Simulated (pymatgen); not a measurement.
# Replacing Cs by K in Cs₃HSe₂O₈: what the powder lines tell

Cs₃HSe₂O₈ in the monoclinic space group C2/c, a = 16.062 Å, b = 6.415 Å, c = 11.037 Å and β = 102.7°. Kinematic patterns for neutrons of 1.494 Å, with 50 % of the Cs atoms replaced at random by K. Each pattern is scaled to its strongest line.

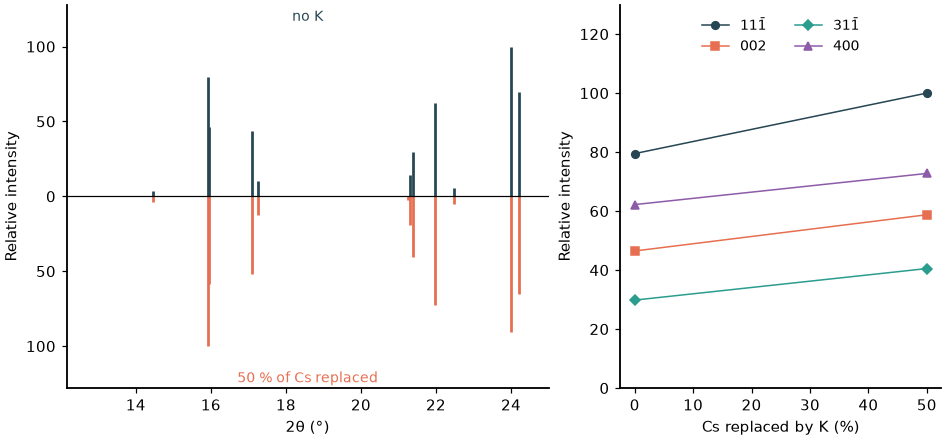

(111̄) at 15.93° changes most, from 79 % of the strongest line to 100 %. For neutrons Cs has a scattering length of 5.4 fm and K one of 3.7 fm, so the site's average goes to 4.5 fm. The cell was kept fixed, so the lines stay where they are; in a real solid solution the lattice constants would change too and shift them.

Values given without a source come from calculations.

What the underlying runs cost (pymatgen, neutron powder pattern, Cs3HSe2O8): 2 runs, 2.7 s each, on 1 thread of Arm Neoverse N1, shared host.
